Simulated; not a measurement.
# InGaP2: a line through an energy map

Aim: follow the energy of InGaP₂ (R3m, No. 160; 4 atoms in the cell) along one coordinate, lattice constant a (and b), with the other held at lattice constant c = 18.703 Å.

Program: an electronic-structure code. Level of theory: DFT PBEsol, scalar-relativistic, plane waves, PAW. These are calculated values, not measurements.

17 further runs of the same task are left out: 17 set aside as unsound or not needed.

**1. Starting point**

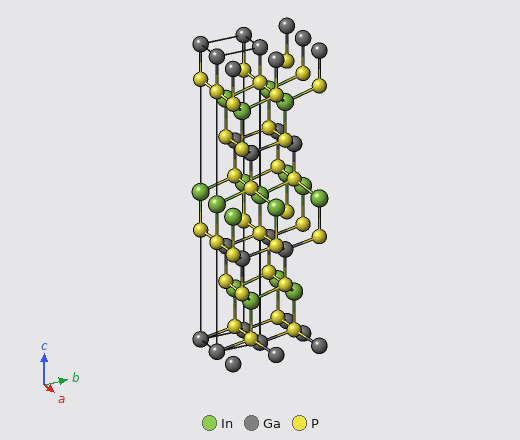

The starting structure, seen slightly off an axis (indium green, gallium grey, phosphorus yellow). 2×2×1 cells are drawn. Atoms on the faces are drawn again on the opposite ones. The cell drawn here is the conventional one.

As a file:

```cif
data_structure
_symmetry_space_group_name_H-M 'R3m:H'
_symmetry_Int_Tables_number 160
_cell_length_a 3.9993
_cell_length_b 3.9993
_cell_length_c 19.6873
_cell_angle_alpha 90.000
_cell_angle_beta 90.000
_cell_angle_gamma 120.000
_cell_volume 272.70
loop_
_atom_site_label
_atom_site_type_symbol
_atom_site_symmetry_multiplicity
_atom_site_Wyckoff_symbol
_atom_site_fract_x
_atom_site_fract_y
_atom_site_fract_z
_atom_site_occupancy
In1 In 3 a 0.33333 0.66667 0.16595 1
Ga1 Ga 3 a 0.66667 0.33333 0.33327 1
P1 P 3 a 0.66667 0.33333 0.21397 1
P2 P 3 a 0.33333 0.66667 0.03681 1
```

It goes back to an entry of the Materials Project, which need not be the stable form.

It is the result of an earlier relaxation at this level (volume 22.72 Å³/atom; gap on the mesh: 0.66 eV).

**2. Plan of the line**

The energy is mapped over the lattice constants a and c of the conventional cell.

- lattice constant a (and b): 7 values from 3.719 to 4.279 Å
- lattice constant c: 7 values from 18.703 to 20.672 Å

Nothing else is relaxed (fractional coordinates fixed). Energies count from the relaxed crystal. Points are written as (first, second).

**3. Point (3.719 Å, 18.703 Å)**

File input.yaml:

```yaml
crystal:
  lattice:
    - [1.85965, 1.073669428, 6.2343333334]
    - [-1.85965, 1.073669428, 6.2343333334]
    - [0.0, -2.1473388563, 6.2343333333]
  atoms:
    - { symbol: In, position: [0.5007151805, 0.5007151805, 0.5007151805] }
    - { symbol: Ga, position: [6.29082e-05, 6.29082e-05, 6.29082e-05] }
    - { symbol: P, position: [0.1193607922, 0.1193607922, 0.1193607922] }
    - { symbol: P, position: [0.6298601191, 0.6298601191, 0.6298601191] }
basis:
  ecutwfc: 420
kpoints:
  mp_grid: { grid: [9, 9, 9] }
hamiltonian:
  xc: pbesol
  pseudopotentials: { kind: paw, paw: { folder: soft_1 } }
scf:
  occupations: { method: gaussian, width: 0.05 }
output:
  forces: true
  stress: true
  eigenvalues: true
```

The run is started by

```sh
> dft run input.yaml --threads 1 --pin off --max-ram 2048MiB --backend cpu --events-out ev --progress --plain --runs-dir out
```

The log of the run, shortened:

```text
Warning: <dir> the record states the generating functional pbe (its physics header spells it `PBE`), which answers neither for hamiltonian.xc's functional nor for the pbesol family's — results may be inconsistent (PPs are generated against a specific XC)
[...]
Warning: RAYON_NUM_THREADS=1 ignored (pool sized by the plan → 1); use --threads N
[...]
Pseudopotentials: kind: paw
Pseudopotential: In, paw, valence charge 13, recommended cutoff 420 eV (normal), <dir>
Pseudopotential: Ga, paw, valence charge 13, recommended cutoff 420 eV (normal), <dir>
Pseudopotential: P, paw, valence charge 5, recommended cutoff 420 eV (normal), <dir>
Functional definition: PBEsol
[...]
Crystal: 4 atoms, lattice volume = 74.687 Å³
Basis set: ecut = 420 eV, 1461 PW (Γ), FFT grids on a1−a3, a2−a3, a3, exchange–correlation on 50×50×90 points (8 copies of the dense FFT grid, shifted against one another)
Bands: 22, of which v1, the nominal top of the filled ones, is band 18 counted from 1 (17 counted from 0)
Symmetry: 6 space group operations
Space group: R3m (ITA 160), of the structure as read, at distance tolerance 4.2e-5 Å
k-points: 85 of 729 (time reversal used)
[...]
SCF iter   1: F=—  HF=-10749.398217 eV  |F-HF|=—  |Δ(HF+E_count)|=         —  Δρ=4.67e-2  dr2=1.80e0  ethr=3.10e-3  ⟨swp⟩=8.3  Hψ=11201  notcnv=0
[...]
SCF iter   8: F=-10748.867520 eV  HF=-10748.867520 eV  |F-HF|=5.67e-8  |Δ(HF+E_count)|=   9.22e-7  Δρ=8.99e-6  dr2=4.85e-8  ethr=2.78e-10  ⟨swp⟩=9.5  Hψ=10680  notcnv=0
[...]
SCF converged after 8 iterations
Free energy (F): -10748.867520 eV
[...]
E sigma→0 (E₀):  -10748.867520 eV
Fermi energy:    10.367369 eV
[...]
--- Forces (eV/Å), atoms counted from 1 ---
  atom   1  In     0.00000000    -0.00000000     0.87643455
  atom   2  Ga    -0.00000000    -0.00000000     0.01220896
  atom   3  P     -0.00000000     0.00000000    -0.76285605
  atom   4  P     -0.00000000     0.00000000    -0.12580163
[...]
--- Stress (GPa, compression-positive) ---
       24.449505       0.000000       0.000000
        0.000000      24.449505       0.000000
        0.000000       0.000000      19.302224
  P = ⅓ Tr σ = 22.7337 GPa (227.337 kbar)
--- Band table (eV; the first three rows and the last of 85) ---
  k-point 0: bands = ["-5.4703", "-5.3438", "-5.3438", "-5.2188", "-5.2188", "-5.1193", "-5.0024", "-5.0024", "-4.7174", "-4.7174", "-3.8805", "-1.3457", "2.2251", "8.3321", "8.3321", "9.5682", "9.9181", "9.9181", "11.5657", "12.2159", "13.3853", "13.5304"]
[...]
```

It took 5.3 s on 1 thread of AMD EPYC 9R45 (Zen 5), shared host; peak memory 0.49 GiB.

That is 244 meV/atom from the zero.

**4. Point (3.906 Å, 18.703 Å)**

input.yaml: that of step 3 with these lines changed.

```diff
@@ -2,5 +2,5 @@
   lattice:
-    - [1.85965, 1.073669428, 6.2343333334]
-    - [-1.85965, 1.073669428, 6.2343333334]
-    - [0.0, -2.1473388563, 6.2343333333]
+    - [1.953, 1.1275650756, 6.2343333334]
+    - [-1.953, 1.1275650756, 6.2343333334]
+    - [0.0, -2.2551301516, 6.2343333333]
   atoms:
```

The run is started by

```sh
> dft run input.yaml --threads 1 --pin off --max-ram 2048MiB --backend cpu --events-out ev --progress --plain --runs-dir out
```

The log of the run, shortened:

```text
Warning: <dir> the record states the generating functional pbe (its physics header spells it `PBE`), which answers neither for hamiltonian.xc's functional nor for the pbesol family's — results may be inconsistent (PPs are generated against a specific XC)
[...]
Warning: RAYON_NUM_THREADS=1 ignored (pool sized by the plan → 1); use --threads N
[...]
Pseudopotentials: kind: paw
Pseudopotential: In, paw, valence charge 13, recommended cutoff 420 eV (normal), <dir>
Pseudopotential: Ga, paw, valence charge 13, recommended cutoff 420 eV (normal), <dir>
Pseudopotential: P, paw, valence charge 5, recommended cutoff 420 eV (normal), <dir>
Functional definition: PBEsol
[...]
Crystal: 4 atoms, lattice volume = 82.373 Å³
Basis set: ecut = 420 eV, 1635 PW (Γ), FFT grids on a1−a3, a2−a3, a3, exchange–correlation on 54×54×90 points (8 copies of the dense FFT grid, shifted against one another)
Bands: 22, of which v1, the nominal top of the filled ones, is band 18 counted from 1 (17 counted from 0)
Symmetry: 6 space group operations
Space group: R3m (ITA 160), of the structure as read, at distance tolerance 4.4e-5 Å
k-points: 85 of 729 (time reversal used)
[...]
SCF iter   1: F=—  HF=-10750.039616 eV  |F-HF|=—  |Δ(HF+E_count)|=         —  Δρ=4.21e-2  dr2=1.59e0  ethr=3.10e-3  ⟨swp⟩=7.2  Hψ=10168  notcnv=0
[...]
SCF iter   8: F=-10749.589180 eV  HF=-10749.589180 eV  |F-HF|=7.35e-8  |Δ(HF+E_count)|=   1.35e-6  Δρ=9.60e-6  dr2=7.21e-8  ethr=2.78e-10  ⟨swp⟩=9.2  Hψ=10682  notcnv=0
[...]
SCF converged after 8 iterations
Free energy (F): -10749.589180 eV
[...]
E sigma→0 (E₀):  -10749.589180 eV
Fermi energy:    8.882986 eV
[...]
--- Forces (eV/Å), atoms counted from 1 ---
  atom   1  In     0.00000000     0.00000000    -0.27201326
  atom   2  Ga     0.00000000     0.00000000    -0.57993926
  atom   3  P      0.00000000    -0.00000000     0.35765660
  atom   4  P      0.00000000    -0.00000000     0.49426974
[...]
--- Stress (GPa, compression-positive) ---
        7.193345       0.000000       0.000000
        0.000000       7.193345      -0.000000
        0.000000      -0.000000      13.667158
  P = ⅓ Tr σ = 9.3513 GPa (93.513 kbar)
--- Band table (eV; the first three rows and the last of 85) ---
[... band rows left out ...]
[...]
```

It took 5.4 s on 1 thread of AMD EPYC 9R45 (Zen 5), shared host; peak memory 0.51 GiB.

Energy on the map's scale: 64 meV/atom.

**5. Point (3.999 Å, 18.703 Å)**

input.yaml: that of step 4 with these lines changed.

```diff
@@ -2,5 +2,5 @@
   lattice:
-    - [1.953, 1.1275650756, 6.2343333334]
-    - [-1.953, 1.1275650756, 6.2343333334]
-    - [0.0, -2.2551301516, 6.2343333333]
+    - [1.9996386751, 1.1544919272, 6.2343333334]
+    - [-1.9996386751, 1.1544919272, 6.2343333334]
+    - [0.0, -2.3089838548, 6.2343333333]
   atoms:
```

The run is started by

```sh
> dft run input.yaml --threads 1 --pin off --max-ram 2048MiB --backend cpu --events-out ev --progress --plain --runs-dir out
```

The log of the run, shortened:

```text
[...]
SCF converged after 8 iterations
Free energy (F): -10749.691864 eV
[...]
E sigma→0 (E₀):  -10749.691864 eV
Fermi energy:    8.072048 eV
[...]
--- Forces (eV/Å), atoms counted from 1 ---
  atom   1  In     0.00000000     0.00000000    -0.65707851
  atom   2  Ga     0.00000000     0.00000000    -0.76647551
  atom   3  P     -0.00000000    -0.00000000     0.72696807
  atom   4  P     -0.00000000    -0.00000000     0.69655238
[...]
--- Stress (GPa, compression-positive) ---
        1.352112       0.000000       0.000000
        0.000000       1.352112      -0.000000
        0.000000      -0.000000      11.619587
  P = ⅓ Tr σ = 4.7746 GPa (47.746 kbar)
--- Band table (eV; the first three rows and the last of 85) ---
  k-point 0: bands = ["-7.2000", "-7.0822", "-7.0822", "-7.0168", "-7.0168", "-6.7521", "-6.5980", "-6.5980", "-6.4391", "-6.4391", "-4.7731", "-2.3947", "1.0080", "6.1832", "6.1832", "7.5299", "7.6547", "7.6547", "8.4873", "9.3861", "11.2172", "11.2172"]
[...]
```

Wall time 5.7 s (1 thread of AMD EPYC 9R45 (Zen 5), shared host); peak memory 0.48 GiB.

That is 38 meV/atom from the zero.

**6. Point (4.093 Å, 18.703 Å)**

input.yaml: that of step 5 with these lines changed.

```diff
@@ -2,5 +2,5 @@
   lattice:
-    - [1.9996386751, 1.1544919272, 6.2343333334]
-    - [-1.9996386751, 1.1544919272, 6.2343333334]
-    - [0.0, -2.3089838548, 6.2343333333]
+    - [2.0463, 1.1814318557, 6.2343333334]
+    - [-2.0463, 1.1814318557, 6.2343333334]
+    - [0.0, -2.3628637118, 6.2343333333]
   atoms:
@@ -23 +23,5 @@
   eigenvalues: true
+  write_density: true
+  write_potential: true
+  elf: true
+  volumetric_format: npy
```

The run is started by

```sh
> dft run input.yaml --threads 1 --pin off --max-ram 2048MiB --backend cpu --events-out ev --progress --plain --runs-dir out
```

The log of the run, shortened:

```text
[...]
SCF converged after 8 iterations
Free energy (F): -10749.666743 eV
[...]
E sigma→0 (E₀):  -10749.666743 eV
Fermi energy:    7.338623 eV
[...]
--- Forces (eV/Å), atoms counted from 1 ---
  atom   1  In     0.00000000     0.00000000    -0.94706125
  atom   2  Ga     0.00000000     0.00000000    -0.90262224
  atom   3  P     -0.00000000    -0.00000000     1.00172027
  atom   4  P     -0.00000000    -0.00000000     0.84792397
[...]
--- Stress (GPa, compression-positive) ---
       -3.101468       0.000000      -0.000000
        0.000000      -3.101468      -0.000000
       -0.000000      -0.000000       9.941380
  P = ⅓ Tr σ = 1.2461 GPa (12.461 kbar)
--- Band table (eV; the first three rows and the last of 85) ---
  k-point 0: bands = ["-7.7272", "-7.6092", "-7.6092", "-7.5569", "-7.5569", "-7.2582", "-7.0943", "-7.0943", "-6.9657", "-6.9657", "-5.0386", "-2.7160", "0.6391", "5.5847", "5.5847", "6.8685", "7.0286", "7.0286", "7.6459", "8.4961", "10.5505", "10.5505"]
[...]
```

Wall time 6.6 s (1 thread of AMD EPYC 9R45 (Zen 5), shared host); peak memory 0.47 GiB.

Axes a, b and c in the maps are those of this run's conventional cell (a, b, c = 4.093, 4.093, 18.703 Å).

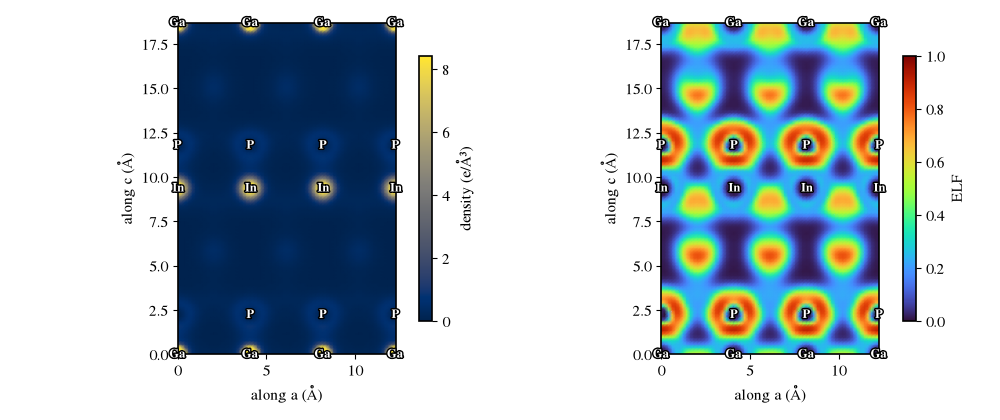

Density (left) and ELF (right) in a lattice plane of the grid's cell (edges 4.09 and 18.70 Å, at 0.000 of the third edge), which holds In and Ga and P. Only atoms in the plane are labelled; the density scale stops at 8.42 e/Å³. Both are smooth fields of the valence electrons: close to the nuclei they are not physical.

Maxima of ELF outside the ion cores: 0.91 on the P–Ga line, 0.9 Å from P; 0.90 on the P–In line, 0.9 Å from P; 0.89 in the shell around P, 0.8 Å from P.

On the map this point reads 44 meV/atom.

(Continued in part 2 of 2.)
